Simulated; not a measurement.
# C: 6 runs along one coordinate

System: C (P2₁/m, 4 atoms in the cell).
Method: DFT PBE+D3(BJ), scalar-relativistic, plane waves, PAW, PAW set soft_1, no spin polarisation.

The 6 runs differ only in the geometry, by a strain of the cell at fixed fractional positions. Against run 3, the strain is εzz = η. The structure derives from an entry of the Crystallography Open Database.

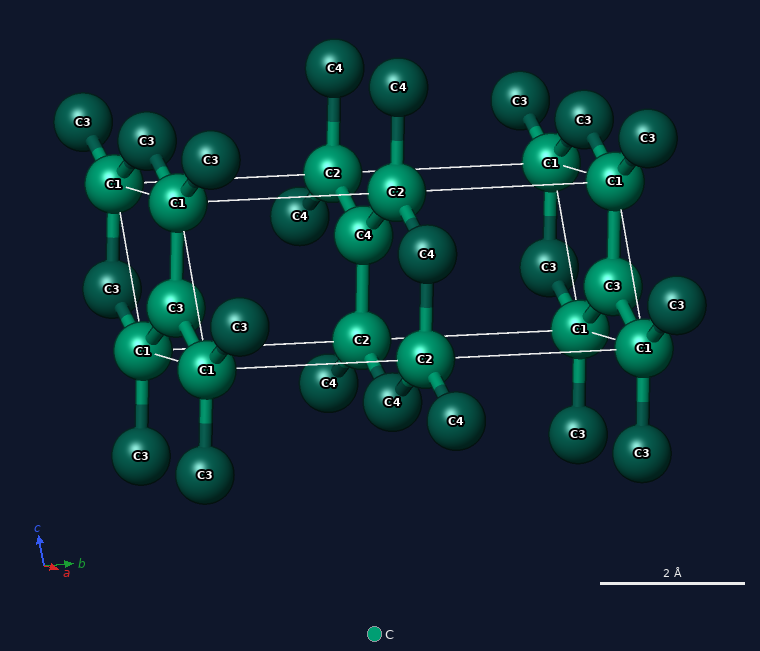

Figure 1. The structure of run 3 (ball-and-stick view of the cell of the calculation, set on other vectors, seen slightly off an axis; neighbours outside the cell are drawn fainter; atoms are numbered from 1 in the order of the input). An atom can appear more than once, as a periodic image.

### Input of run 3
```yaml
crystal:
  lattice:
    - [2.4649495834, -0.1232474792, 0.0]
    - [-1.3392102396, 2.1963326979, 0.0]
    - [0.0, 0.0, 6.583961322]
  atoms:
    - { symbol: C, position: [0.0, 0.0, 0.0025] }
    - { symbol: C, position: [0.0, 0.0, 0.5025] }
    - { symbol: C, position: [0.3333333333, 0.6666666667, 0.0025] }
    - { symbol: C, position: [0.6666666667, 0.3333333333, 0.5025] }
basis:
  ecutwfc: 520.0
kpoints:
  mp_grid: { grid: [18, 18, 6] }
hamiltonian:
  xc: pbe
  pseudopotentials: { kind: paw, paw: { folder: soft_1 } }
  dispersion: d3bj
scf:
  occupations: { method: gaussian, width: 0.15 }
output:
  forces: true
  stress: true
  eigenvalues: true
```

Command:
```bash
dft run input.yaml --threads 2 --pin off --max-ram 4096MiB --backend cpu --events-out ev --progress --plain --runs-dir out
```

Lattice vectors (Å) and fractional positions of run 3:
```
   2.464950   -0.123247    0.000000
  -1.339210    2.196333    0.000000
   0.000000    0.000000    6.583961
C   0.000000  0.000000  0.002500
C   0.000000  0.000000  0.502500
C   0.333333  0.666667  0.002500
C   0.666667  0.333333  0.502500
```

Run 5 differs from it as follows:
```diff
-    - [0.0, 0.0, 6.583961322]
+    - [0.0, 0.0, 6.8980931922]
```

### Results, with one run withheld

```csv
run,strain parameter η (%),"free energy per atom, from the lowest run given (meV)",pressure (GPa),gap on the mesh (eV)
1,−4.7814,6.34,5.40,0.08
2,−2.3958,2.56,4.80,0.07
3,0.0000,0.60,4.33,0.07
4,2.3856,0.00,3.96,0.09
5,4.7712,?,?,?
6,9.5526,3.16,3.29,0.20
```

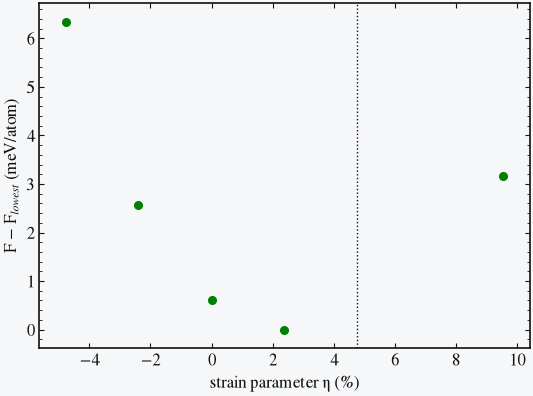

Figure 2. Free energy per atom of the runs given; the dotted line marks run 5.

Fit the runs given and predict run 5.

A cubic polynomial in the coordinate, fitted to the 5 runs given, misses them by at most 0.02 meV per atom. With x = η − 0.9522, it reads F = 0.20348 − 0.28642 x + 0.11126 x² − 0.0044171 x³ (meV per atom). At run 5 it gives 0.49 meV per atom, and the run itself gives 0.40. The fit has its minimum at η = 2.3569 %. The gap on the mesh lies between 0.07 eV (run 2) and 0.20 eV (run 6); run 5 has 0.12 eV. These are gaps of this functional on this mesh, which can miss the band edges; they aren't the measured gap.

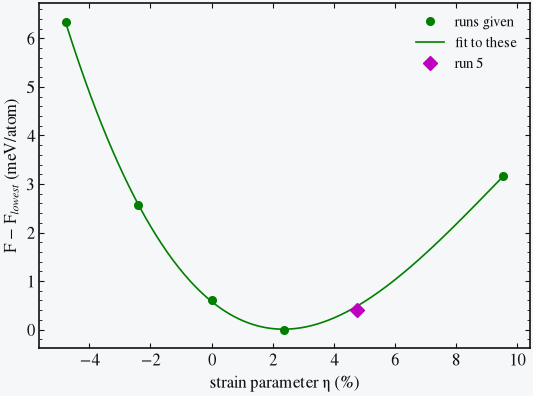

Figure 3. The fit and the withheld run.

### Output, shortened to warnings, some set-up lines, iterations and results (run 5)
```
Basis set: ecut = 520 eV, 985 PW (Γ), exchange–correlation on 40×40×108 points (8 copies of the dense FFT grid, shifted against one another)
Symmetry: 4 space group operations
k-points: 656 of 1944
Initial density: superposition of atomic densities (chi_scale 0.1, normalization cell)
[...]
SCF iter   1: F=—  HF=-1006.132837 eV  |F-HF|=—  |Δ(HF+E_count)|=         —  Δρ=1.30e-1  dr2=5.37e0  ethr=3.10e-3  ⟨swp⟩=5.4  Hψ=44723  notcnv=0
SCF iter   2: F=—  HF=-1004.808306 eV  |F-HF|=—  |Δ(HF+E_count)|=    1.32e0  Δρ=7.66e-2  dr2=2.24e0  ethr=3.10e-3  ⟨swp⟩=2.7  Hψ=20516  notcnv=0
SCF iter   3: F=—  HF=-1003.825447 eV  |F-HF|=—  |Δ(HF+E_count)|=   9.83e-1  Δρ=7.70e-3  dr2=1.05e-2  ethr=3.10e-3  ⟨swp⟩=3.4  Hψ=22977  notcnv=0
SCF iter   4: F=—  HF=-1003.835647 eV  |F-HF|=—  |Δ(HF+E_count)|=   1.02e-2  Δρ=9.16e-4  dr2=2.22e-4  ethr=6.54e-5  ⟨swp⟩=2.2  Hψ=16112  notcnv=0
SCF iter   5: F=—  HF=-1003.835898 eV  |F-HF|=—  |Δ(HF+E_count)|=   2.50e-4  Δρ=1.28e-4  dr2=5.54e-6  ethr=1.39e-6  ⟨swp⟩=2.2  Hψ=12476  notcnv=0
SCF iter   6: F=—  HF=-1003.835881 eV  |F-HF|=—  |Δ(HF+E_count)|=   1.70e-5  Δρ=1.94e-5  dr2=8.86e-8  ethr=6.25e-10  ⟨swp⟩=6.0  Hψ=54715  notcnv=0
SCF iter   7: F=-1003.835881 eV  HF=-1003.835881 eV  |F-HF|=1.73e-9  |Δ(HF+E_count)|=   6.61e-8  Δρ=3.84e-6  dr2=3.07e-9  ethr=5.54e-10  ⟨swp⟩=2.7  Hψ=30220  notcnv=0
SCF 1 converged in 7 iterations: F = -1003.835881 eV  dr2 = 3.07e-9
SCF converged after 7 iterations
Free energy (F): -1003.835881 eV
Harris-Foulkes:  -1003.835881 eV  (|F-HF|=1.73e-9)
Internal energy: -1003.835342 eV  (E = F + TS)
E sigma→0 (E₀):  -1003.835611 eV
Entropy (-TS):   -0.000539 eV (-0.135 meV/atom)
Fermi energy:    6.836097 eV
--- Per-component energies (eV) ---
  E_band       = -38.310841
  E_kinetic    = 355.125856
  E_local      = -618.490288  (includes V_loc(G=0)·N_el)
  E_nonlocal   = 94.178997
  E_hartree    = 196.973167
  E_xc         = -187.986433
  E_vxc        = -231.512124  (∫ρ·V_xc dr)
  E_paw        = -400.564790  (= ΣΔE_a)
  E_vpaw       = -31.559857  (= ΣTr[D̂ρ^β])
  E_aug_tail   = 0.000003  (compensation charges beyond the density's cutoff)
  E_ewald      = -442.473517
  E_disp       = -0.598337  (pairwise vdW)
  E_smearing   = -0.000539  (= −TS)
  E_closure    = 0.000000  (closes the sum)
  Σ components = -1003.835881   (vs F -1003.835881, Δ=0.00e0)
--- Forces (eV/Å), atoms counted from 1 ---
  atom   1  C      1.17924090     0.30434661     0.00000000
  atom   2  C     -1.17924090    -0.30434661     0.00000000
  atom   3  C     -1.18703080    -0.30452348     0.00000000
  atom   4  C      1.18703080     0.30452348     0.00000000
  max |Σ_I F_I| component: 5.55e-17 eV/Å
--- Stress (GPa, compression-positive) ---
        5.893619      45.071860       0.000000
       45.071862       5.776738       0.000000
        0.000000       0.000000      -0.629193
  P = ⅓ Tr σ = 3.6804 GPa (36.804 kbar)
```

Timing: 6 timed runs behind this (PBE+D3(BJ) single point; inputs of 4 atoms) took 13 to 16 s of wall time each (median 15 s), on 2 threads of Arm Neoverse V1. The hosts were shared, and the program was a development build.
